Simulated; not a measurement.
# Direct or indirect: MgBr2 sheet (P-3m1)

```
CELL_PARAMETERS angstrom
3.88414 0.00000 0.00000
1.94207 3.36376 0.00000
0.00000 0.00000 18.01000
ATOMIC_POSITIONS crystal
Br 0.66667 0.66667 0.41633
Br 0.33333 0.33333 0.58367
Mg 0.00000 0.00000 0.50000
```

Method: PBE, independent particles, without spin-orbit coupling, line width 0.15 eV (Gaussian). The band structure gives a fundamental gap of 4.76 eV. The spectrum of vertical transitions near the edge:

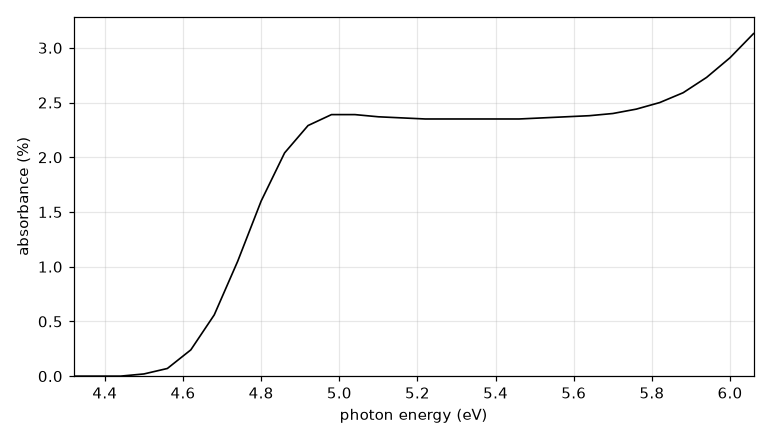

Q: Is the gap direct or indirect, and about where do vertical transitions set in?

A: Direct: the band path has its least direct gap at the fundamental one, 4.76 eV, and the curves rise from there. Lines are broadened by 0.15 eV, which spreads the edge.

Cells made by substitution are models, which may or may not match a known phase.

Run times and hardware (PBE, MgBr2, 3 atoms, k-mesh 8×8×1, cutoff 420 eV), all on 4 threads of Intel Xeon Platinum 8259CL at 2.50GHz (Skylake/Cascade Lake), shared host:

| run | dense mesh | wall time |
| --- | --- | --- |
| cell relaxation | – | 5.7 s |
| SCF and bands | – | 2.6 s |
| SCF and optical response | 15×15×1 | 19 s |

[Logs are printed without paths, hosts, clocks, repeated set-up lines and the standing remarks that a program may print on its own settings, such as how far it seeks lower states.]
